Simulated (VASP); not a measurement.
# Neighbours in NiSe, shell by shell

Sederholmite (NiSe), hexagonal, space group P6₃/mmc (No. 194); a = 3.653 Å and c = 5.185 Å. This is the relaxed structure, by PBE with D3(BJ) dispersion in VASP.

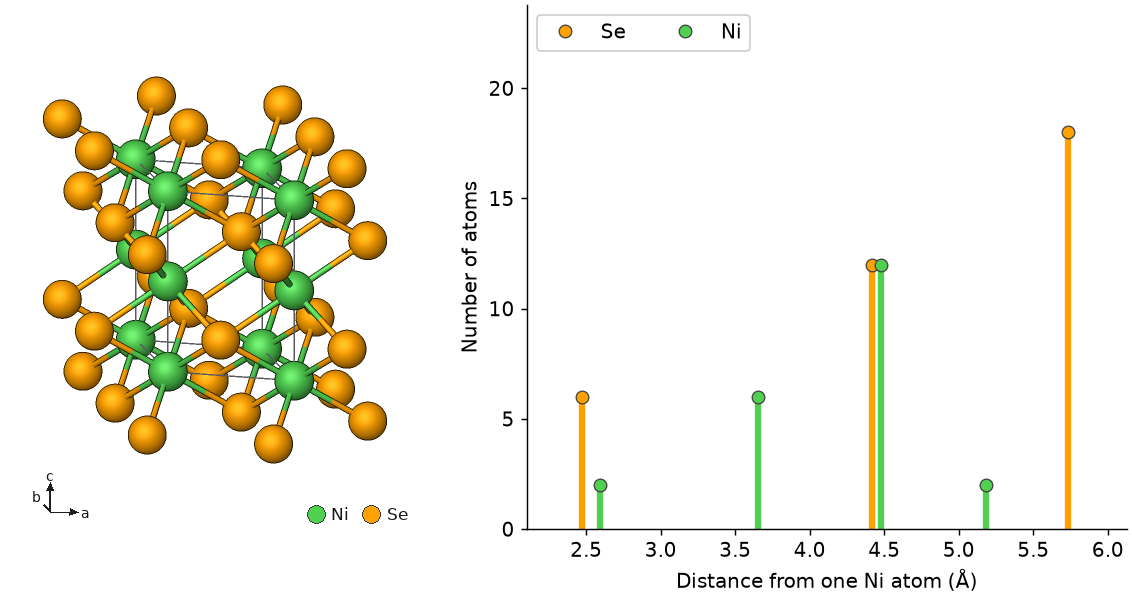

Counting outward from one Ni, the atoms come in shells: 6 Se at 2.48 Å, 2 Ni at 2.59 Å, 6 Ni at 3.65 Å and 12 Se at 4.42 Å. A pair distribution function has its peaks at these distances, each broadened by the atoms' motion. The nearest other Ni atoms lie 2.59 Å away, 1.05 times as far as the first shell.

| distance (Å) | element | atoms |
| --- | --- | --- |
| 2.476 | Se | 6 |
| 2.593 | Ni | 2 |
| 3.653 | Ni | 6 |
| 4.418 | Se | 12 |
| 4.479 | Ni | 12 |
| 5.185 | Ni | 2 |
| 5.731 | Se | 18 |

Cost of the run (VASP, cell relaxation, PBE+D3(BJ), spin-polarised, NiSe, 4 atoms, k-mesh 12×12×6, cutoff 450 eV): 1.9 min of wall time on 8 MPI ranks of AMD EPYC 9R14 (Zen 4), shared host.
